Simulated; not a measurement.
# Mg2Nb3C3: one candidate of a structure search, part 3 of 3

The task: take a trial cell of Mg2Nb3C3 to zero force and stress.

DFT PBE, scalar-relativistic, plane waves, PAW.

## 5. Full relaxation

The end of the coarse run is made exact in the group found at a tolerance of 0.06 Å and reduced to its primitive cell.

Contents of input.yaml:

```yaml
crystal:
  lattice:
    - [1.5965658542, 0.9217777257, 12.7436510197]
    - [-1.5965658542, 0.9217777257, 12.7436510197]
    - [0.0, -1.8435554513, 12.7436510197]
  atoms:
    - { symbol: Mg, position: [0.3986963279, 0.3986963279, 0.3986963279] }
    - { symbol: Mg, position: [0.6013036721, 0.6013036721, 0.6013036721] }
    - { symbol: Nb, position: [0.0, 0.0, 0.0] }
    - { symbol: Nb, position: [0.1358551942, 0.1358551942, 0.1358551942] }
    - { symbol: Nb, position: [0.8641448058, 0.8641448058, 0.8641448058] }
    - { symbol: C, position: [0.5, 0.5, 0.5] }
    - { symbol: C, position: [0.3016042939, 0.3016042939, 0.3016042939] }
    - { symbol: C, position: [0.6983957061, 0.6983957061, 0.6983957061] }
basis:
  ecutwfc: 420
kpoints:
  mp_grid: { grid: [12, 12, 12] }
hamiltonian:
  xc: pbe
scf:
  occupations: { method: gaussian, width: 0.1 }
output:
  forces: true
  stress: true
  eigenvalues: true
  write_density: true
  write_potential: true
  elf: true
  volumetric_format: npy
relax:
  adjacent_minimum: "off"
  f_tol: 0.01
  max_steps: 80
  cell: { stress_tol: 0.05 }
```

Run with:

```console
$ dft run input.yaml --threads 1 --pin off --max-ram 2560MiB --backend cpu --events-out ev --progress --plain --runs-dir out
```

Standard output:

```text
Warning: RAYON_NUM_THREADS=1 ignored (pool sized by the plan → 1); use --threads N
basis.fft_grid_basis auto: the FFT boxes are laid along the combinations [[1, -1, 0], [0, 1, 0], [0, -1, 1]] of the cell's own vectors, 3.193, 12.876 and 3.193 Å long. The dense box has 24×90×24 points. Along the cell's own vectors, as sized, it would have 90×90×90, 14.06 times as many. Of the 12 symmetry operations that the crystal satisfies within crystal.symmetry.tolerance (time reversal apart; of a slab, those that keep its plane) the dense box along the cell's own vectors carries 12, and the one as laid loses 8 of those. basis.fft_grid_basis: typed keeps the cell's own vectors: state it where this run's energies or levels are differenced outside the engine with another run's, or held beside a run that keeps those vectors. Those combinations have planes normal to reciprocal vector 3, as the cell's own vectors have. Each planar average written beside output.write_density, output.write_potential has a row for each plane of the box: 24. The volumetric files lie along those combinations, not along the cell's own vectors: a cube or XSF file states them, and fields.json those of NumPy files.
Engine: dft, x86_64-unknown-linux-gnu
Pseudopotentials: kind: paw
Pseudopotential: Mg, paw, valence charge 10, recommended cutoff 420 eV (normal), Mg.paw
Pseudopotential: Nb, paw, valence charge 13, recommended cutoff 420 eV (normal), Nb.paw
Pseudopotential: C, paw, valence charge 4, recommended cutoff 420 eV (normal), C.paw
Functional definition: PBE
  parameter kappa = 0.804
  parameter beta = 0.06672455060314922
  exchange = pbe_x(kappa = kappa, mu = beta*pi^2/3)
  correlation = pbe_c(beta = beta)
Crystal: 8 atoms, lattice volume = 112.527 Å³
Basis set: ecut = 420 eV, 2215 PW (Γ), FFT grids on a1−a2, a2, −a2+a3, exchange–correlation on 48×180×48 points (8 copies of the dense FFT grid, shifted against one another)
Bands: 44, of which v1, the nominal top of the filled ones, is band 36 counted from 1 (35 counted from 0)
Symmetry: 12 space group operations
Space group: R-3m (ITA 166), of the structure as read, at distance tolerance 4.8e-5 Å
k-points: 189 of 1728
Non-local potential: Mg, projectors of the file, l = 0: 3, l = 1: 2, l = 2: 1
Non-local potential: Nb, projectors of the file, l = 0: 3, l = 1: 2, l = 2: 2, l = 3: 1
Non-local potential: C, projectors of the file, l = 0: 2, l = 1: 2, l = 2: 1
PAW form: soft (Blöchl's): semilocal exchange-correlation on the pseudo side does not see the compensation charge
PAW one-centre angular grid: Mg, 110 points (default); XC on 64 Gauss nodes
PAW one-centre angular grid: Nb, 590 points (default); XC on 64 Gauss nodes
PAW one-centre angular grid: C, 110 points (default); XC on 64 Gauss nodes
Initial density: superposition of atomic densities (neutral atoms: chi_scale 0, normalization atom), corrected by the library's trained network
Initial wavefunctions: pseudopotential atomic-orbital guess
Functional: x = pbe(κ = 0.804, μ = 0.2195149727645171), c = pbe(β = 0.06672455060314922)
SCF iter   1: F=—  HF=-18257.666959 eV  |F-HF|=—  |Δ(HF+E_count)|=         —  Δρ=6.86e-3  dr2=4.60e-1  ethr=1.77e-3  ⟨swp⟩=5.9  Hψ=34163  notcnv=0
preconditioner: auto → Kerker (q_TF=auto, 2.527 Å⁻¹)  [metal: Δε(μ)=0.002 eV  Ē_g=6.427 eV  σ=0.100 eV  W_gap=0.01  n_scr=34 (ndim 8)  ℏωp=19.5 eV  f_vac=0.000  D(μ)=4.56/eV (n_scr^D=46)]
SCF iter   2: F=—  HF=-18257.653713 eV  |F-HF|=—  |Δ(HF+E_count)|=   1.32e-2  Δρ=3.99e-3  dr2=1.86e-1  ethr=6.48e-4  ⟨swp⟩=1.0  Hψ=9842  notcnv=0
SCF iter   3: F=—  HF=-18257.644886 eV  |F-HF|=—  |Δ(HF+E_count)|=   8.83e-3  Δρ=8.01e-4  dr2=4.78e-3  ethr=2.63e-4  ⟨swp⟩=1.0  Hψ=7952  notcnv=0
SCF iter   4: F=—  HF=-18257.644306 eV  |F-HF|=—  |Δ(HF+E_count)|=   5.80e-4  Δρ=2.17e-4  dr2=1.46e-4  ethr=6.74e-6  ⟨swp⟩=1.9  Hψ=8658  notcnv=0
SCF iter   5: F=—  HF=-18257.644290 eV  |F-HF|=—  |Δ(HF+E_count)|=   1.65e-5  Δρ=8.95e-5  dr2=1.43e-5  ethr=2.06e-7  ⟨swp⟩=2.2  Hψ=11859  notcnv=0
SCF iter   6: F=—  HF=-18257.644294 eV  |F-HF|=—  |Δ(HF+E_count)|=   4.50e-6  Δρ=2.95e-5  dr2=1.13e-6  ethr=2.01e-8  ⟨swp⟩=2.0  Hψ=14388  notcnv=0
SCF iter   7: F=—  HF=-18257.644294 eV  |F-HF|=—  |Δ(HF+E_count)|=   2.46e-7  Δρ=8.89e-6  dr2=1.30e-7  ethr=1.41e-10  ⟨swp⟩=13.2  Hψ=68933  notcnv=0
SCF iter   8: F=-18257.644294 eV  HF=-18257.644294 eV  |F-HF|=8.76e-9  |Δ(HF+E_count)|=   9.23e-9  Δρ=2.68e-6  dr2=1.53e-8  ethr=1.41e-10  ⟨swp⟩=8.0  Hψ=48339  notcnv=0
SCF 1 converged in 8 iterations: F = -18257.644294 eV  dr2 = 1.53e-8
relax step   1: F+E_penalty+E_count = -18257.64429411 eV  Δ(F+E_penalty+E_count) = +0.000e0 eV  max|allowed force component| = 1.170e-1 eV/Å  Δτ_max = 0.0000 Å  P = -0.168 GPa  Ω = 112.527 Å³  (8 SCF iters, dr2 threshold 1.00e-7 eV, accepted)
Crystal: 8 atoms, lattice volume = 112.922 Å³
Basis set: ecut = 420 eV, 2233 PW (Γ), FFT grids on a1−a2, a2, −a2+a3, exchange–correlation on 48×180×48 points (8 copies of the dense FFT grid, shifted against one another)
Initial density: handed on by an earlier stage of this run
Initial wavefunctions: those handed on with the density
iter 1 solved again at ethr=5.15e-6 eV; its pass at ethr=3.10e-3 eV (dr2=3.66e-3 eV) is discarded
SCF iter   1: F=—  HF=-18257.644120 eV  |F-HF|=—  |Δ(HF+E_count)|=         —  Δρ=1.34e-3  dr2=3.35e-3  ethr=5.15e-6  ⟨swp⟩=3.0  Hψ=36816  notcnv=0
preconditioner: auto → Kerker (q_TF=auto, 2.525 Å⁻¹)  [metal: Δε(μ)=0.003 eV  Ē_g=6.411 eV  σ=0.100 eV  W_gap=0.02  n_scr=34 (ndim 8)  ℏωp=19.5 eV  f_vac=0.000  D(μ)=4.67/eV (n_scr^D=46)]
SCF iter   2: F=—  HF=-18257.643773 eV  |F-HF|=—  |Δ(HF+E_count)|=   3.47e-4  Δρ=7.21e-4  dr2=1.18e-3  ethr=4.72e-6  ⟨swp⟩=2.0  Hψ=9191  notcnv=0
SCF iter   3: F=—  HF=-18257.643564 eV  |F-HF|=—  |Δ(HF+E_count)|=   2.10e-4  Δρ=1.50e-4  dr2=1.28e-4  ethr=1.66e-6  ⟨swp⟩=2.0  Hψ=12600  notcnv=0
SCF iter   4: F=—  HF=-18257.643545 eV  |F-HF|=—  |Δ(HF+E_count)|=   1.89e-5  Δρ=5.73e-5  dr2=6.57e-6  ethr=1.80e-7  ⟨swp⟩=2.0  Hψ=10700  notcnv=0
iter 5 did not close the SCF: its close was put off for the readings that it lacked (scf_convergence_deferred on its scf_iter line)
SCF iter   5: F=-18257.643544 eV  HF=-18257.643544 eV  |F-HF|=1.25e-7  |Δ(HF+E_count)|=   4.77e-7  Δρ=9.29e-6  dr2=2.00e-7  ethr=9.26e-9  ⟨swp⟩=2.1  Hψ=11058  notcnv=0
SCF iter   6: F=-18257.643544 eV  HF=-18257.643544 eV  |F-HF|=2.15e-8  |Δ(HF+E_count)|=   2.75e-9  Δρ=2.92e-6  dr2=2.66e-8  ethr=2.82e-10  ⟨swp⟩=6.4  Hψ=55304  notcnv=0
SCF 2 converged in 6 iterations: F = -18257.643544 eV  dr2 = 2.66e-8
relax step   2: F+E_penalty+E_count = -18257.64354432 eV  Δ(F+E_penalty+E_count) = +7.498e-4 eV  max|allowed force component| = 1.116e-1 eV/Å  Δτ_max = 0.0139 Å  P = -0.103 GPa  Ω = 112.922 Å³  energy of the carried Pulay correction = -3.582e-4 eV  (6 SCF iters, dr2 threshold 8.00e-7 eV, rejected (line search))
Crystal: 8 atoms, lattice volume = 112.474 Å³
iter 1 solved again at ethr=2.82e-6 eV; its pass at ethr=3.10e-3 eV (dr2=2.00e-3 eV) is discarded
SCF iter   1: F=—  HF=-18257.646169 eV  |F-HF|=—  |Δ(HF+E_count)|=         —  Δρ=8.09e-4  dr2=1.95e-3  ethr=2.82e-6  ⟨swp⟩=3.0  Hψ=36970  notcnv=0
preconditioner: auto → Kerker (q_TF=auto, 2.527 Å⁻¹)  [metal: Δε(μ)=0.007 eV  Ē_g=6.409 eV  σ=0.100 eV  W_gap=0.04  n_scr=34 (ndim 8)  ℏωp=19.5 eV  f_vac=0.000  D(μ)=4.52/eV (n_scr^D=46)]
SCF iter   2: F=—  HF=-18257.646022 eV  |F-HF|=—  |Δ(HF+E_count)|=   1.47e-4  Δρ=4.56e-4  dr2=8.22e-4  ethr=2.74e-6  ⟨swp⟩=1.0  Hψ=8316  notcnv=0
SCF iter   3: F=—  HF=-18257.645908 eV  |F-HF|=—  |Δ(HF+E_count)|=   1.15e-4  Δρ=1.02e-4  dr2=6.80e-5  ethr=1.16e-6  ⟨swp⟩=2.0  Hψ=12410  notcnv=0
SCF iter   4: F=—  HF=-18257.645905 eV  |F-HF|=—  |Δ(HF+E_count)|=   2.35e-6  Δρ=4.37e-5  dr2=2.41e-6  ethr=9.58e-8  ⟨swp⟩=2.0  Hψ=11439  notcnv=0
SCF iter   5: F=—  HF=-18257.645904 eV  |F-HF|=—  |Δ(HF+E_count)|=   1.16e-6  Δρ=9.61e-6  dr2=1.28e-7  ethr=3.40e-9  ⟨swp⟩=2.0  Hψ=10579  notcnv=0
SCF iter   6: F=—  HF=-18257.645904 eV  |F-HF|=—  |Δ(HF+E_count)|=  5.31e-10  Δρ=2.30e-6  dr2=1.09e-8  ethr=1.81e-10  ⟨swp⟩=2.3  Hψ=12793  notcnv=0
SCF iter   7: F=—  HF=-18257.645904 eV  |F-HF|=—  |Δ(HF+E_count)|=  2.26e-10  Δρ=5.18e-7  dr2=1.09e-9  ethr=1.53e-11  ⟨swp⟩=2.2  Hψ=11754  notcnv=0
SCF iter   8: F=—  HF=-18257.645904 eV  |F-HF|=—  |Δ(HF+E_count)|=  6.55e-11  Δρ=1.69e-7  dr2=8.88e-11  ethr=1.54e-12  ⟨swp⟩=1.6  Hψ=10014  notcnv=0
SCF iter   9: F=-18257.645904 eV  HF=-18257.645904 eV  |F-HF|=7.28e-12  |Δ(HF+E_count)|=  7.28e-12  Δρ=4.55e-8  dr2=4.70e-12  ethr=1.00e-12  ⟨swp⟩=5.7  Hψ=34403  notcnv=0
SCF 3 converged in 9 iterations: F = -18257.645904 eV  dr2 = 4.70e-12
relax step   3: F+E_penalty+E_count = -18257.64590430 eV  Δ(F+E_penalty+E_count) = -1.610e-3 eV  max|allowed force component| = 2.955e-2 eV/Å  Δτ_max = 0.0067 Å  P = +0.030 GPa  Ω = 112.474 Å³  energy of the carried Pulay correction = +4.869e-5 eV  (9 SCF iters, accepted)
[... 10 lines left out ...]
relax step   4: F+E_penalty+E_count = -18257.64604310 eV  Δ(F+E_penalty+E_count) = -1.388e-4 eV  max|allowed force component| = 3.387e-3 eV/Å  Δτ_max = 0.0033 Å  P = +0.078 GPa  Ω = 112.452 Å³  energy of the carried Pulay correction = +6.839e-5 eV  (6 SCF iters, dr2 threshold 5.46e-8 eV, accepted)
[... 11 lines left out ...]
relax step   5: F+E_penalty+E_count = -18257.64599917 eV  Δ(F+E_penalty+E_count) = +4.393e-5 eV  max|allowed force component| = 2.895e-3 eV/Å  Δτ_max = 0.0005 Å  P = -0.010 GPa  Ω = 112.525 Å³  energy of the carried Pulay correction = +2.008e-6 eV  (6 SCF iters, dr2 threshold 2.40e-8 eV, accepted)
Initial wavefunctions: pseudopotential atomic-orbital guess (no wavefunctions were taken with the density)
iter 1 solved again at ethr=2.79e-7 eV; its pass at ethr=3.10e-3 eV (dr2=1.98e-4 eV) is discarded
SCF iter   1: F=—  HF=-18257.645996 eV  |F-HF|=—  |Δ(HF+E_count)|=         —  Δρ=1.12e-5  dr2=7.79e-9  ethr=2.79e-7  ⟨swp⟩=2.8  Hψ=52014  notcnv=0
eigensolver tolerance schedule: the retry pair's looser diagonalisation over-reported the residual by 25385.25 of it (diagonalisation noise at an unbounded share of the residual, at the tolerance the schedule requests for it); recorded, not acted on — ethr = c·dr2/N_el stays at c = 1.0e-1
preconditioner: auto → Kerker (q_TF=auto, 2.527 Å⁻¹)  [metal: Δε(μ)=0.001 eV  Ē_g=6.408 eV  σ=0.100 eV  W_gap=0.01  n_scr=34 (ndim 8)  ℏωp=19.5 eV  f_vac=0.000  D(μ)=4.48/eV (n_scr^D=46)]
SCF iter   2: F=—  HF=-18257.646005 eV  |F-HF|=—  |Δ(HF+E_count)|=   8.76e-6  Δρ=5.73e-6  dr2=2.49e-9  ethr=1.10e-11  ⟨swp⟩=3.9  Hψ=21044  notcnv=0
SCF iter   3: F=—  HF=-18257.646005 eV  |F-HF|=—  |Δ(HF+E_count)|=   1.09e-7  Δρ=2.52e-6  dr2=6.15e-10  ethr=3.51e-12  ⟨swp⟩=2.0  Hψ=9887  notcnv=0
iter 4 did not close the SCF: its close was put off for the readings that it lacked (scf_convergence_deferred on its scf_iter line)
SCF iter   4: F=-18257.646005 eV  HF=-18257.646005 eV  |F-HF|=4.73e-11  |Δ(HF+E_count)|=   2.57e-8  Δρ=1.05e-7  dr2=5.39e-11  ethr=1.00e-12  ⟨swp⟩=2.0  Hψ=11138  notcnv=0
iter 5 did not close the SCF: its close was put off for the readings that it lacked (scf_convergence_deferred on its scf_iter line)
SCF iter   5: F=-18257.646005 eV  HF=-18257.646005 eV  |F-HF|=7.28e-12  |Δ(HF+E_count)|=  3.64e-12  Δρ=2.45e-8  dr2=2.48e-12  ethr=1.00e-12  ⟨swp⟩=1.0  Hψ=8316  notcnv=0
iter 6 did not close the SCF: its close was put off for the readings that it lacked (scf_convergence_deferred on its scf_iter line)
SCF iter   6: F=-18257.646005 eV  HF=-18257.646005 eV  |F-HF|=0.00e0  |Δ(HF+E_count)|=  3.64e-12  Δρ=1.18e-8  dr2=3.31e-13  ethr=1.00e-12  ⟨swp⟩=1.0  Hψ=8316  notcnv=0
iter 7 did not close the SCF: its close was put off for the readings that it lacked (scf_convergence_deferred on its scf_iter line)
SCF iter   7: F=-18257.646005 eV  HF=-18257.646005 eV  |F-HF|=3.64e-12  |Δ(HF+E_count)|=    0.00e0  Δρ=6.21e-9  dr2=6.42e-14  ethr=1.00e-12  ⟨swp⟩=1.0  Hψ=8316  notcnv=0
SCF iter   8: F=-18257.646005 eV  HF=-18257.646005 eV  |F-HF|=7.28e-12  |Δ(HF+E_count)|=  3.64e-12  Δρ=1.40e-9  dr2=2.93e-15  ethr=1.00e-12  ⟨swp⟩=3.0  Hψ=26569  notcnv=0
SCF 6 converged in 8 iterations: F = -18257.646005 eV  dr2 = 2.93e-15
relax step   6: F+E_penalty+E_count = -18257.64600510 eV  Δ(F+E_penalty+E_count) = -5.926e-6 eV  max|allowed force component| = 2.913e-3 eV/Å  Δτ_max = 0.0000 Å  P = -0.010 GPa  Ω = 112.525 Å³  stress off target by 1.64e-2 GPa  SCF on the basis re-selected at this cell (its energy is not comparable with the rows above)  (8 SCF iters)
basis re-selected at this cell: Δ(F+E_penalty+E_count) = -5.926e-6 eV, ΔP = -0.000 GPa vs the last step (what re-selecting the basis moved, of the pressure what is left beyond the Pulay correction that the steps carried, after the strain that the cell walked since its last selection, with what the two solves' SCF thresholds leave and, on support functions, any second-order correction that the steps lacked; it is no measure of the basis error at this ecutwfc). This SCF's stress stands 1.64e-2 GPa from its target on what of the cell is left free (relax.cell.stress_tol is 5.00e-2 GPa) and its largest allowed force component is 2.91e-3 eV/Å (relax.f_tol is 1.00e-2 eV/Å): within both
SCF converged after 8 iterations
Free energy (F): -18257.646005 eV
Harris-Foulkes:  -18257.646005 eV  (|F-HF|=7.28e-12)
Internal energy: -18257.623601 eV  (E = F + TS)
E sigma→0 (E₀):  -18257.634803 eV
Entropy (-TS):   -0.022404 eV (-2.800 meV/atom)
Fermi energy:    12.785959 eV
--- Per-component energies (eV) ---
  E_band       = -917.420930
  E_kinetic    = 1598.126368
  E_local      = -5944.831617  (includes V_loc(G=0)·N_el)
  E_nonlocal   = 624.845693
  E_hartree    = 2045.099038
  E_xc         = -730.170959
  E_vxc        = -894.248080  (∫ρ·V_xc dr)
  E_paw        = -10098.009867  (= ΣΔE_a)
  E_vpaw       = -391.511393  (= ΣTr[D̂ρ^β])
  E_aug_tail   = 0.000024  (compensation charges beyond the density's cutoff)
  E_ewald      = -5752.682281
  E_smearing   = -0.022404  (= −TS)
  E_closure    = -0.000000  (closes the sum)
  Σ components = -18257.646005   (vs F -18257.646005, Δ=0.00e0)
--- Forces (eV/Å), atoms counted from 1 ---
  atom   1  Mg     0.00000000    -0.00000000    -0.00007688
  atom   2  Mg     0.00000000     0.00000000     0.00007688
  atom   3  Nb    -0.00000000     0.00000000    -0.00000000
  atom   4  Nb     0.00000000     0.00000000     0.00291286
  atom   5  Nb     0.00000000    -0.00000000    -0.00291286
  atom   6  C      0.00000000     0.00000000    -0.00000000
  atom   7  C      0.00000000     0.00000000     0.00146717
  atom   8  C      0.00000000    -0.00000000    -0.00146717
  max |Σ_I F_I| component: 2.17e-19 eV/Å
--- Stress (GPa, compression-positive) ---
       -0.007038       0.000000       0.000000
        0.000000      -0.007038      -0.000000
        0.000000      -0.000000      -0.016367
  P = ⅓ Tr σ = -0.0101 GPa (-0.101 kbar)
--- Band table (eV; the first three rows and the last of 189) ---
  k-point 0: bands = ["-62.0979", "-62.0979", "-42.3874", "-42.2818", "-42.2304", "-28.8510", "-28.8510", "-28.8510", "-28.8510", "-28.8324", "-28.8320", "-18.8667", "-18.3957", "-18.2268", "-18.1751", "-18.1751", "-18.0863", "-18.0863", "-18.0609", "-18.0609", "0.7955", "1.1632", "2.6615", "6.6165", "6.9418", "8.7135", "8.7135", "9.1449", "9.6337", "9.6337", "10.2237", "12.2253", "12.3772", "12.3772", "12.6788", "13.6640", "13.6640", "13.8297", "13.8297", "13.9871", "13.9871", "15.0893", "15.0893", "15.2637"]
  k-point 1: bands = ["-62.0978", "-62.0978", "-42.3818", "-42.2793", "-42.2261", "-28.8529", "-28.8529", "-28.8515", "-28.8515", "-28.8321", "-28.8318", "-18.8568", "-18.3881", "-18.2644", "-18.1895", "-18.1806", "-18.1169", "-18.1022", "-18.0891", "-18.0700", "0.9281", "1.2347", "2.6778", "6.7817", "7.0721", "8.5107", "8.7555", "8.8137", "9.7179", "9.8305", "10.4055", "12.0957", "12.2464", "12.4946", "12.6721", "12.8443", "12.9550", "13.7240", "13.9301", "14.2656", "14.5704", "15.1253", "15.2194", "15.4519"]
  k-point 2: bands = ["-62.0974", "-62.0974", "-42.3662", "-42.2728", "-42.2145", "-28.8579", "-28.8578", "-28.8527", "-28.8527", "-28.8313", "-28.8311", "-18.8313", "-18.3705", "-18.3674", "-18.2260", "-18.2136", "-18.2077", "-18.1815", "-18.0992", "-18.0947", "1.2972", "1.4209", "2.7175", "7.1870", "7.4192", "8.1931", "8.3911", "8.8474", "9.9201", "10.0212", "10.7412", "11.3597", "11.5837", "12.3313", "12.3359", "12.7776", "12.8117", "13.5472", "13.9928", "14.1946", "15.2529", "15.2648", "15.4304", "15.8618"]
  k-point 188: bands = ["-62.0979", "-62.0979", "-42.3874", "-42.2818", "-42.2304", "-28.8510", "-28.8510", "-28.8510", "-28.8510", "-28.8324", "-28.8320", "-18.8667", "-18.3957", "-18.2268", "-18.1751", "-18.1751", "-18.0863", "-18.0863", "-18.0609", "-18.0609", "0.8030", "1.1510", "2.6703", "6.4843", "7.1203", "8.7134", "8.7134", "9.0029", "9.6337", "9.6337", "10.3764", "12.1169", "12.3772", "12.3772", "12.6870", "13.6590", "13.6590", "13.8317", "13.8317", "13.9908", "13.9908", "15.0892", "15.0892", "15.3414"]
--- Relaxed structure (5 steps of the walk, 4 accepted, 1 SCFs on fresh bases) ---
  F+E_penalty+E_count = -18257.64600510 eV   max|allowed force component| = 2.913e-3 eV/Å   (the final SCF, on the basis selected at the relaxed cell)
  cell:  # Å, volume = 112.5252 Å³
    - [1.5954751772632172, 0.9211480230949737, 12.760829760014746]
    - [-1.5954751772632172, 0.9211480230949737, 12.760829760014746]
    - [-7.525969779655833e-34, -1.8422960461398767, 12.76082976001836]
  atoms:
    - { symbol: Mg, position: [0.39866389699914795, 0.39866389699914795, 0.39866389699914795] }
    - { symbol: Mg, position: [0.6013361030008522, 0.6013361030008522, 0.601336103000852] }
    - { symbol: Nb, position: [-5.671855319951063e-21, -5.671855319951037e-21, -5.671855320111576e-21] }
    - { symbol: Nb, position: [0.13600584533522603, 0.13600584533522603, 0.13600584533522603] }
    - { symbol: Nb, position: [0.863994154664774, 0.863994154664774, 0.8639941546647741] }
    - { symbol: C, position: [0.49999999999999994, 0.49999999999999994, 0.49999999999999994] }
    - { symbol: C, position: [0.30142065597401735, 0.30142065597401735, 0.30142065597401735] }
    - { symbol: C, position: [0.6985793440259828, 0.6985793440259828, 0.6985793440259828] }
```

It took 2.7 min on 1 thread of Intel Xeon 6975P-C (Granite Rapids), shared host; peak memory 0.91 GiB.

Relaxation path:

| step | E - E(step 1) (eV/cell) | largest force component (eV/Å) | pressure (GPa) | volume (Å³) |
| --- | --- | --- | --- | --- |
| 1 | 0.0000 | 0.1170 | -0.17 | 112.53 |
| 2 | 0.0008 | 0.1116 | -0.10 | 112.92 |
| 3 | -0.0016 | 0.0296 | 0.03 | 112.47 |
| 4 | -0.0017 | 0.0034 | 0.08 | 112.45 |
| 5 | -0.0017 | 0.0029 | -0.01 | 112.53 |
| 6 | -0.0017 | 0.0029 | -0.01 | 112.53 |

Step 1 is the start. Step 6 repeats the geometry before it on a plane-wave basis chosen anew for that cell, so its energy need not be comparable with the rows above. Step 2 was tried and not accepted.

Lengths and angles in the start's conventional setting:

|  | before | after | change |
| --- | --- | --- | --- |
| a (Å) | 3.193 | 3.191 | -0.1 % |
| b (Å) | 3.193 | 3.191 | -0.1 % |
| c (Å) | 38.231 | 38.282 | +0.1 % |
| volume (Å³/atom) | 14.07 | 14.07 | 0.0 % |
| shortest distance (Å) | 2.188 | 2.184 | -0.2 % |
| space group (0.01 Å) | R-3m | R-3m | same |

Forces and stress were held to the start's 12 operations: a distortion of lower symmetry was not tested.

The maps below are laid out on this run's own conventional cell (a, b, c = 3.191, 3.191, 38.282 Å).

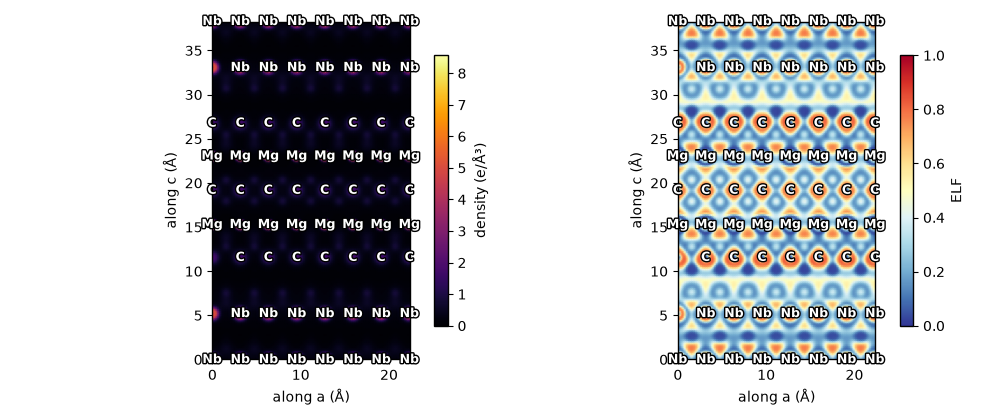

Density (left) and ELF (right) in a lattice plane of the grid's cell (edges 3.19 and 38.28 Å, at 0.000 of the third edge), which holds Mg and Nb and C. Only atoms in the plane are labelled; the density scale stops at 8.57 e/Å³. Both are smooth fields of the valence electrons: close to the nuclei they are not physical.

Maxima of ELF outside the ion cores: 0.82 on the C–Mg line, 0.8 Å from C; 0.82 beside C, off the lines to its neighbours, 0.8 Å from C; 0.82 in the shell around C, 0.7 Å from C.

## 6. Results

What follows sums up all 3 parts. Changes of volume or cell count from the first structure of part 1.

| quantity | value |
| --- | --- |
| symmetry at the end (tolerance 0.05 Å) | space group R-3m (No. 166) |
| conventional cell | a = 3.191 Å, b = 3.191 Å, c = 38.282 Å, α = 90.00°, β = 90.00°, γ = 120.00° |
| volume | 14.07 Å³/atom |
| energy over the elements | -0.04 eV/atom |
| gap on the mesh | none (metal) |

**Reading.** The space group R-3m (No. 166) is kept, and the volume per atom grows by 24.6 % from the first guess. The formation energy of this structure is too near zero to say whether it is bound against the elements. No finished test with a distortion of lower symmetry is shown, so the end may be a saddle point. Other magnetic orders were not searched.
